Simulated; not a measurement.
**Screening in MoS2 (P6_3/mmc)**

Aim: the electronic dielectric constant of MoS2 (P6_3/mmc) by perturbation theory and the RPA step of G0W0.

Calculated with an electronic-structure code; linear response on PBE, plane waves, PAW.

The database entry behind the starting cell differs from later determinations by our own check (about 0.3 % long), so it need not match the best structure at ambient conditions.

### 1. The starting structure

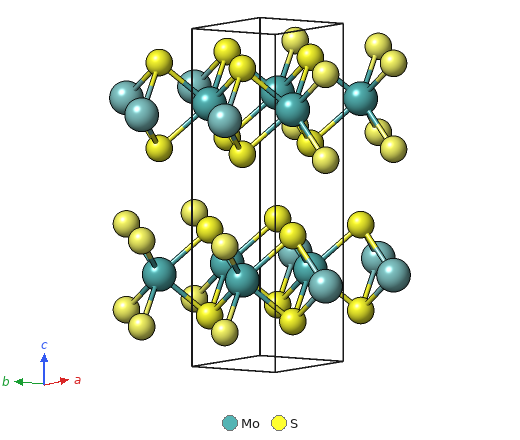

The starting structure, seen from a free direction (molybdenum teal, sulfur yellow). 2×2×1 cells are drawn. Some periodic images of atoms are drawn too.

As a file:

```cif
data_structure
_symmetry_space_group_name_H-M 'P6_3/mmc'
_symmetry_Int_Tables_number 194
_cell_length_a 3.1690
_cell_length_b 3.1690
_cell_length_c 12.3240
_cell_angle_alpha 90.000
_cell_angle_beta 90.000
_cell_angle_gamma 120.000
_cell_volume 107.18
loop_
_atom_site_label
_atom_site_type_symbol
_atom_site_symmetry_multiplicity
_atom_site_Wyckoff_symbol
_atom_site_fract_x
_atom_site_fract_y
_atom_site_fract_z
_atom_site_occupancy
Mo1 Mo 2 c 0.33333 0.66667 0.25000 1
S1 S 4 f 0.33333 0.66667 0.62300 1
```

The cell and positions come from the Crystallography Open Database and are kept as given unless a step says otherwise. The default PAW set here is soft_2. Its files were made with PBE.

### 2. Response to a homogeneous field

ε∞ sets how strongly the crystal screens. Perturbation theory gives it with local fields and without a sum over empty bands.

This step: dielectric response by perturbation theory, PBE, plane waves, PAW.

Input file input.yaml:

```yaml
crystal:
  lattice:
    - [3.169, 0.0, 0.0]
    - [-1.5845, 2.7444345046, 0.0]
    - [0.0, 0.0, 12.324]
  atoms:
    - { symbol: Mo, position: [0.3333333333, 0.6666666667, 0.25] }
    - { symbol: Mo, position: [0.6666666667, 0.3333333333, 0.75] }
    - { symbol: S, position: [0.3333333333, 0.6666666667, 0.623] }
    - { symbol: S, position: [0.6666666667, 0.3333333333, 0.123] }
    - { symbol: S, position: [0.3333333333, 0.6666666667, 0.877] }
    - { symbol: S, position: [0.6666666667, 0.3333333333, 0.377] }
kpoints:
  mp_grid: { grid: [9, 9, 2] }
hamiltonian:
  xc: pbe
scf:
  occupations: { method: fixed }
dielectric: {}
```

On the command line:

```bash
$ dft run input.yaml --threads 3 --pin off --max-ram 64512MiB --backend cuda --events-out ev --progress --plain --runs-dir out --devices 1 --max-vram 24GiB  # rebuilt from the run's record
```

Numbers of over 12 decimals in the logs are rounded to 6 here.

Log:

```text
GPUs: using 1 of 1 available (devices: 1).
Engine: dft, x86_64-unknown-linux-gnu
Pseudopotentials: kind: paw
Pseudopotential: Mo, paw, valence charge 14, recommended cutoff 420 eV (normal), Mo.paw
Pseudopotential: S, paw, valence charge 6, recommended cutoff 420 eV (normal), S.paw
Functional definition: PBE
  parameter kappa = 0.804
  parameter beta = 0.066725
  exchange = pbe_x(kappa = kappa, mu = beta*pi^2/3)
  correlation = pbe_c(beta = beta)
device memory: the entry about to start is reckoned to put 2.5 GiB on a device that reports 69.0 GiB free (of which the cap on the GPU budget leaves the run 24.0 GiB)
GPU FFT provider: cuFFT
GPU libraries: cuBLAS 13.8.1, cuFFT 12.4.0, cuSOLVER 12.3.2
Crystal: 6 atoms, lattice volume = 107.183 Å³
Basis set: ecut = 420 eV, 2081 PW (Γ), exchange–correlation on 48×48×180 points (8 copies of the dense FFT grid, shifted against one another)
Bands: 32, of which v1, the nominal top of the filled ones, is band 26 counted from 1 (25 counted from 0)
Symmetry: 24 space group operations
k-points: 50 of 162 (irreducible under 2 space group operations, time reversal used)
Non-local potential: Mo, projectors of the file, l = 0: 3, l = 1: 2, l = 2: 2, l = 3: 1
Non-local potential: S, projectors of the file, l = 0: 2, l = 1: 2, l = 2: 2
PAW form: soft (Blöchl's): semilocal exchange-correlation on the pseudo side does not see the compensation charge
PAW one-centre angular grid: Mo, 590 points (default); XC on 64 Gauss nodes
PAW one-centre angular grid: S, 110 points (default); XC on 64 Gauss nodes
Initial density: superposition of atomic densities (neutral atoms: chi_scale 0, normalization atom), corrected by the library's trained network
Initial wavefunctions: pseudopotential atomic-orbital guess
GPU buffer pool allocated for 51840 grid points (all kernels)
GPU transforms: local potential and band sums: pruned to the plane-wave sphere, on 24×24×90
Functional: x = pbe(κ = 0.804, μ = 0.219515), c = pbe(β = 0.066725)
SCF iter   1: F=—  HF=-13525.526945 eV  |F-HF|=—  |Δ(HF+E_count)|=         —  Δρ=5.47e-3  dr2=7.50e-3  ethr=1.77e-3  ⟨swp⟩=5.0  Hψ=5938  notcnv=0  defer=160
preconditioner: auto → Resta (q_TF=auto, 2.418 Å⁻¹)  ε∞=8.7  [insulator: Δε(μ)=0.963 eV  Ē_g=7.751 eV  n_scr=26 (ndim 8)  ℏωp=21.5 eV  f_vac=0.016  ε∞_Penn≈8.7]
SCF iter   2: F=—  HF=-13525.536148 eV  |F-HF|=—  |Δ(HF+E_count)|=   9.20e-3  Δρ=3.14e-3  dr2=2.38e-3  ethr=1.44e-5  ⟨swp⟩=2.0  Hψ=3003  notcnv=0  defer=198
SCF iter   3: F=—  HF=-13525.540928 eV  |F-HF|=—  |Δ(HF+E_count)|=   4.78e-3  Δρ=5.20e-4  dr2=6.94e-4  ethr=4.57e-6  ⟨swp⟩=2.0  Hψ=2445  notcnv=0  defer=198
SCF iter   4: F=—  HF=-13525.540865 eV  |F-HF|=—  |Δ(HF+E_count)|=   6.29e-5  Δρ=1.16e-4  dr2=1.04e-5  ethr=1.34e-6  ⟨swp⟩=2.1  Hψ=2041  notcnv=0  defer=137
SCF iter   5: F=—  HF=-13525.540864 eV  |F-HF|=—  |Δ(HF+E_count)|=   1.40e-6  Δρ=4.80e-5  dr2=1.97e-6  ethr=2.00e-8  ⟨swp⟩=2.0  Hψ=2217  notcnv=0  defer=29
SCF iter   6: F=—  HF=-13525.540921 eV  |F-HF|=—  |Δ(HF+E_count)|=   5.68e-5  Δρ=8.22e-6  dr2=8.63e-8  ethr=3.80e-9  ⟨swp⟩=2.0  Hψ=2289  notcnv=0  defer=25
SCF iter   7: F=—  HF=-13525.540921 eV  |F-HF|=—  |Δ(HF+E_count)|=   5.92e-8  Δρ=2.15e-6  dr2=6.19e-9  ethr=1.66e-10  ⟨swp⟩=2.0  Hψ=2347  notcnv=0  defer=25
SCF iter   8: F=—  HF=-13525.540921 eV  |F-HF|=—  |Δ(HF+E_count)|=   3.34e-9  Δρ=4.65e-7  dr2=4.72e-10  ethr=1.19e-11  ⟨swp⟩=2.0  Hψ=2314  notcnv=0  defer=25
SCF iter   9: F=-13525.540921 eV  HF=-13525.540921 eV  |F-HF|=0.00e0  |Δ(HF+E_count)|=  2.71e-10  Δρ=1.07e-7  dr2=3.72e-11  ethr=1.00e-12  ⟨swp⟩=6.8  Hψ=5805  notcnv=0
SCF 1 converged in 9 iterations: F = -13525.540921 eV  dr2 = 3.72e-11
  greatest PAW one-centre occupation: 0.998 electrons in one spin orbital (limit 2), on the Mo atom at site 1 (counted from 0), in its partial waves of l = 0
the response reads at least the filled bands of the reference SCF and the lowest empty band at each k-point, and that SCF's band table does not vouch for those bands. The notice of the band table in this run's record says why
device memory: the entry about to start is reckoned to put 0.5 GiB on a device that reports 68.8 GiB free (of which the cap on the GPU budget leaves the run 24.0 GiB)
NSCF: frozen V_eff on 1 k-points
device memory: the entry about to start is reckoned to put 0.5 GiB on a device that reports 68.8 GiB free (of which the cap on the GPU budget leaves the run 24.0 GiB)
NSCF: frozen V_eff on 1 k-points
device memory: the entry about to start is reckoned to put 0.5 GiB on a device that reports 68.8 GiB free (of which the cap on the GPU budget leaves the run 24.0 GiB)
NSCF: frozen V_eff on 1 k-points
device memory: the entry about to start is reckoned to put 0.5 GiB on a device that reports 68.8 GiB free (of which the cap on the GPU budget leaves the run 24.0 GiB)
NSCF: frozen V_eff on 1 k-points
device memory: the entry about to start is reckoned to put 0.1 GiB (of the 0.2 GiB reckoned in all, the device holds 0.1 GiB already) on a device that reports 68.3 GiB free (of which the cap on the GPU budget leaves the run 24.0 GiB)
device memory: the entry about to start is reckoned to put 1.7 GiB (of the 1.8 GiB reckoned in all, the device holds 0.1 GiB already) on a device that reports 68.3 GiB free (of which the cap on the GPU budget leaves the run 23.9 GiB)
DFPT response loops at Γ: preconditioner auto → Resta (q_TF=auto, 2.418 Å⁻¹)  ε∞=7.9 (no band partly filled); β = 1.00, the filter's whole step (`scf.mixing.beta` (0.50) is not read by the response loops at its default; to damp them type it under 1.00, their step now; it binds the ground state too); Broyden in place of MSR1
── the response to a field inside a basis, on 10×10×2 k-points: an SCF that follows is theirs, and a resumed run solves both again ──
device memory: the entry about to start is reckoned to put 0.3 GiB on a device that reports 72.4 GiB free (of which the cap on the GPU budget leaves the run 23.9 GiB)
GPU FFT provider: cuFFT
GPU libraries: cuBLAS 13.8.1, cuFFT 12.4.0, cuSOLVER 12.3.2
Bands: 27, of which v1, the nominal top of the filled ones, is band 26 counted from 1 (25 counted from 0)
k-points: 30 of 200 (irreducible under 8 space group operations)
Initial density: handed on by an earlier stage of this run
Initial wavefunctions: pseudopotential atomic-orbital guess (no wavefunctions were taken with the density)
GPU buffer pool allocated for 51840 grid points (all kernels)
GPU transforms: band sums: pruned to the plane-wave sphere, on 24×24×90
Eigensolver: Dense (30 Hₖ)
SCF iter   1: F=—  HF=-13525.479891 eV  |F-HF|=—  |Δ(HF+E_count)|=         —  Δρ=2.73e-4  dr2=1.76e-5  ethr=1.00e-1
preconditioner: auto → Resta (q_TF=auto, 2.418 Å⁻¹)  ε∞=10.2  [insulator: Δε(μ)=1.119 eV  Ē_g=7.084 eV  n_scr=26 (ndim 8)  ℏωp=21.5 eV  f_vac=0.015  ε∞_Penn≈10.2]
SCF iter   2: F=—  HF=-13525.479907 eV  |F-HF|=—  |Δ(HF+E_count)|=   1.51e-5  Δρ=1.50e-4  dr2=5.95e-6  ethr=3.38e-8
SCF iter   3: F=-13525.479914 eV  HF=-13525.479913 eV  |F-HF|=3.48e-8  |Δ(HF+E_count)|=   6.93e-6  Δρ=1.10e-5  dr2=9.30e-8  ethr=1.14e-8
SCF 1 converged in 3 iterations: F = -13525.479914 eV  dr2 = 9.30e-8
  greatest PAW one-centre occupation: 0.998 electrons in one spin orbital (limit 2), on the Mo atom at site 0 (counted from 0), in its partial waves of l = 0
device memory: the entry about to start is reckoned to put 0.1 GiB (of the 0.1 GiB reckoned in all, the device holds 0.1 GiB already) on a device that reports 72.3 GiB free (of which the cap on the GPU budget leaves the run 23.9 GiB)
device memory: the entry about to start is reckoned to put 2.1 GiB on a device that reports 72.2 GiB free (of which the cap on the GPU budget leaves the run 23.8 GiB)
DFPT response loops at Γ: preconditioner auto → Resta (q_TF=auto, 2.418 Å⁻¹)  ε∞=7.3 (no band partly filled); β = 1.00, the filter's whole step (`scf.mixing.beta` (0.50) is not read by the response loops at its default; to damp them type it under 1.00, their step now; it binds the ground state too); Broyden in place of MSR1
SCF converged after 9 iterations
Free energy (F): -13525.540921 eV
Harris-Foulkes:  -13525.540921 eV  (|F-HF|=0.00e0)
Internal energy: -13525.540921 eV  (E = F + TS)
E sigma→0 (E₀):  -13525.540921 eV
Fermi energy:    10.897351 eV
--- Per-component energies (eV) ---
  E_band       = -312.451075
  E_kinetic    = 1312.078213
  E_local      = -3923.151918  (includes V_loc(G=0)·N_el)
  E_nonlocal   = 398.372052
  E_hartree    = 1508.564593
  E_xc         = -757.135290
  E_vxc        = -810.202312  (∫ρ·V_xc dr)
  E_paw        = -8803.052208  (= ΣΔE_a)
  E_vpaw       = -306.676004  (= ΣTr[D̂ρ^β])
  E_aug_tail   = 0.000083  (compensation charges beyond the density's cutoff)
  E_ewald      = -3261.216446
  E_smearing   = -0.000000  (= −TS)
  E_closure    = -0.000000  (closes the sum)
  Σ components = -13525.540921   (vs F -13525.540921, Δ=0.00e0)
--- Band table (eV; the first three rows and the last of 50) ---
  k-point 0: bands = [... 22 lower, 8.7672, 9.7122, 9.7501, 10.8974, 12.9945, 12.9945, 13.0225, 13.0225, ... 2 higher]
  k-point 1: bands = [... 22 lower, 8.7439, 8.7439, 10.6308, 10.6308, 12.9999, 12.9999, 12.9999, 12.9999, ... 2 higher]
  k-point 2: bands = [... 22 lower, 8.8726, 9.7579, 9.8658, 10.5367, 12.7826, 12.8118, 12.9159, 12.9458, ... 2 higher]
  k-point 49: bands = [... 22 lower, 8.7772, 8.7772, 9.5417, 9.5417, 12.2975, 12.2975, 12.8705, 12.8705, ... 2 higher]
--- Dielectric response (ions clamped): 3 representative field directions + reference, inside a basis on a mesh of 200 k-points (Σ response iterations 15) ---
  ε∞ (high-frequency dielectric tensor):
       15.335661    -0.000000    -0.000000
       -0.000000    15.335661     0.000000
       -0.000000     0.000000     6.454955
  Born effective charges Z* (e; rows j = field, columns β = displacement):
    site 0:
        -1.00203   -0.00000    0.00000
        -0.00000   -1.00203   -0.00000
        -0.00000   -0.00000   -0.64206
    site 1:
        -1.00203   -0.00000    0.00000
        -0.00000   -1.00203   -0.00000
        -0.00000   -0.00000   -0.64206
    site 2:
         0.50102    0.00000   -0.00000
         0.00000    0.50102    0.00000
         0.00000    0.00000    0.32103
    site 3:
         0.50102    0.00000    0.00000
         0.00000    0.50102   -0.00000
        -0.00000   -0.00000    0.32103
    site 4:
         0.50102    0.00000    0.00000
         0.00000    0.50102   -0.00000
         0.00000   -0.00000    0.32103
    site 5:
         0.50102    0.00000   -0.00000
         0.00000    0.50102    0.00000
         0.00000    0.00000    0.32103
  Z* charge neutrality: 1.967e-2 e pre-enforcement
  solved inside a basis spanned on kpoints, on 10×10×2 k-points, its susceptibility summed on 14×14×4: ε∞ is read to err by 8.6e-2, Z* by 2.1e-2 e (field_mesh: kpoints solves on kpoints); Z* is corrected for what the basis lacks
```

It took 16 s on 1 × NVIDIA H100 80GB HBM3 (shared by 3 runs) with 3 threads of AMD EPYC 7R13 (Zen 3), shared host; peak memory 1.8 GiB.

This step gave:

| Property | Result |
| --- | --- |
| stated error of ε∞ | 0.086 |

One over ε∞ averages 0.10, well under the quarter of exact exchange in PBE0, which by this rule of thumb may open the gap too far.

High-frequency dielectric tensor:

```
15.34  0.00  0.00
 0.00 15.34  0.00
 0.00  0.00  6.45
```

Born effective charge (e), principal values of the symmetric part by kind of site:

| atom | atoms with these values | low | middle | high | mean |
| --- | --- | --- | --- | --- | --- |
| Mo1 | 2 | -1.00 | -1.00 | -0.64 | -0.88 |
| S3 | 4 | 0.32 | 0.50 | 0.50 | 0.44 |

In full for Mo1:

```
-1.00  0.00  0.00
 0.00 -1.00  0.00
 0.00  0.00 -0.64
```

### 3. RPA screening from the G0W0 run

G0W0 replaces the xc potential by the self-energy, built once from these orbitals. Only a window of levels is corrected, while the sums run over the empty bands that the input names.

This step: G0W0 on PBE, plane waves, PAW.

input.yaml, as its differences from that of step 2:

```diff
@@ -13,3 +13,3 @@
 kpoints:
-  mp_grid: { grid: [9, 9, 2] }
+  mp_grid: { grid: [6, 6, 2] }
 hamiltonian:
@@ -18,2 +18,7 @@
   occupations: { method: fixed }
-dielectric: {}
+gw:
+  n_empty_bands: 688
+  ecut_chi: 200.0
+  qp_bands: [v2, c2]
+  qp_kpoints: band_edges
+  screening: { model: contour_deformation }
```

Log:

```text
GPUs: using 1 of 1 available (devices: 1).
[...]
GPU FFT provider: cuFFT
GPU libraries: cuBLAS 13.8.1, cuFFT 12.4.0, cuSOLVER 12.3.2
Crystal: 6 atoms, lattice volume = 107.183 Å³
Basis set: ecut = 420 eV, 2081 PW (Γ)
Bands: 32, of which v1, the nominal top of the filled ones, is band 26 counted from 1 (25 counted from 0)
[... 1 set-up line as in the run before ...]
[...]
k-points: 14 of 72
[...]
1    28     12.9998   -13.7331    -4.4758   -18.4521  0.7380    13.2442    13.2431  root
[...]
13    25     10.2018   -19.2682     0.3311   -18.8105  0.7360    10.0749    10.0752  root
    13    26     10.2018   -19.2682     0.3311   -18.8105  0.7360    10.0749    10.0752  root
    13    27     11.9456   -16.1207    -4.1107   -20.5422  0.7290    12.2579    12.2564  root
    13    28     11.9456   -16.1207    -4.1107   -20.5422  0.7290    12.2579    12.2564  root
[key lines of the parts left out:]
SCF converged after 7 iterations
Free energy (F): -13525.540647 eV
Fermi energy:    10.896774 eV
```

Wall time 30 s (1 × NVIDIA H100 80GB HBM3 (shared by 3 runs) with 3 threads); peak memory 2.7 GiB.

This step gave:

```yaml
bands_summed: 714
rpa_eps_infinity_on_this_mesh_eigenvalues: 6.227, 14.96, 14.96
plane_waves_in_the_screening_matrix: 701
g0w0_gap_on_the_mesh: 1.258 eV
k_of_the_valence_top: 0, 0, 0
k_of_the_conduction_bottom: 0.1667, 0.1667, 0
starting_gap_on_the_mesh: 0.8857 eV
least_direct_g0w0_gap_on_the_computed_points: 2.083 eV
```

The gap on the mesh goes from 0.89 eV to 1.26 eV, a correction of +0.37 eV. Between the two edge states, bare exchange in place of the xc potential would open the gap by 4.75 eV, and correlation takes back 4.38 eV.

Mean over the mesh in bins of 0.25 1/Å. The static inverse dielectric function, diagonal by length of q+G:

| length of q+G (Å⁻¹) | static inverse dielectric function, diagonal |
| --- | --- |
| 0.25 | 0.174 |
| 0.76 | 0.187 |
| 1.03 | 0.260 |
| 1.48 | 0.398 |
| 2.01 | 0.542 |
| 2.25 | 0.601 |
| 2.75 | 0.701 |
| 3.26 | 0.776 |
| 3.50 | 0.805 |
| 4.00 | 0.856 |
| 4.26 | 0.877 |
| 4.74 | 0.911 |
| 5.25 | 0.937 |
| 5.50 | 0.947 |
| 6.00 | 0.963 |
| 6.50 | 0.974 |
| 6.75 | 0.979 |
| 7.19 | 0.985 |

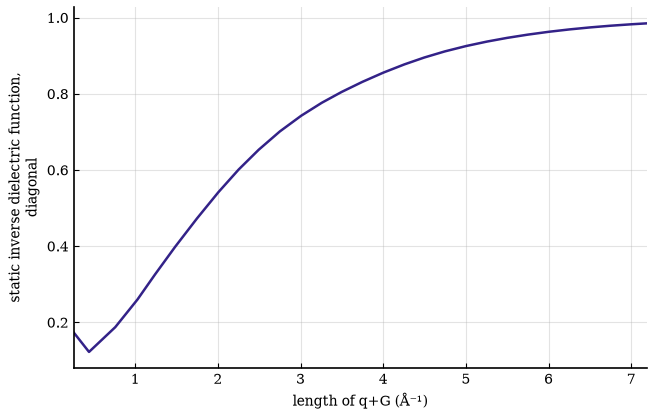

Static inverse dielectric function, diagonal, plotted against length of q+G.

### 4. The values together

Times are wall times on 1 × NVIDIA H100 80GB HBM3 (shared by 3 runs) with 3 threads of AMD EPYC 7R13 (Zen 3), shared host, good to a factor of about two.

| method | mesh | ε∞, low | middle | high | mean | time |
| --- | --- | --- | --- | --- | --- | --- |
| perturbation theory (local fields and xc kernel) | 9×9×2 (response on 200 points) | 6.45 | 15.34 | 15.34 | 12.38 | 16 s |
| RPA with local fields, on the GW mesh | 6×6×2 | 6.23 | 14.96 | 14.96 | 12.05 | 30 s |

### 5. What came out

```json
{
 "perturbation theory (local fields and xc kernel)": "6.45, 15.34, 15.34",
 "RPA with local fields, on the GW mesh": "6.23, 14.96, 14.96"
}
```

In words: Mean Born effective charge: Mo1 -0.88, S3 0.44 e. The RPA values on the 6×6×2 mesh average 0.97 times those of perturbation theory (means 12.05 and 12.38, which can hide unlike anisotropies). Without the xc kernel RPA should lie a little lower, and the mean does, by little. PBE usually puts the gap too low, which tends to raise ε∞. Ions are clamped, so the lattice part of the static constant is not in these numbers.

[Paths, hosts, dates, memory and timing lines, banners, echoed tables and standing remarks are left out of the program output.]

[Logs are printed without paths, hosts, clocks, repeated set-up lines and the standing remarks that a program may print on its own settings, such as how far it seeks lower states.]

[Runs of the session that timed out or met a known fault of the program may be left out.]

[Cells called generated may have been cut or substituted from an entry of the Crystallography Open Database or the Materials Project.]

[Hosts, paths, dates, database ids (printed as entryN), source tags and the programs' standing remarks are cut or masked in the printed files.]
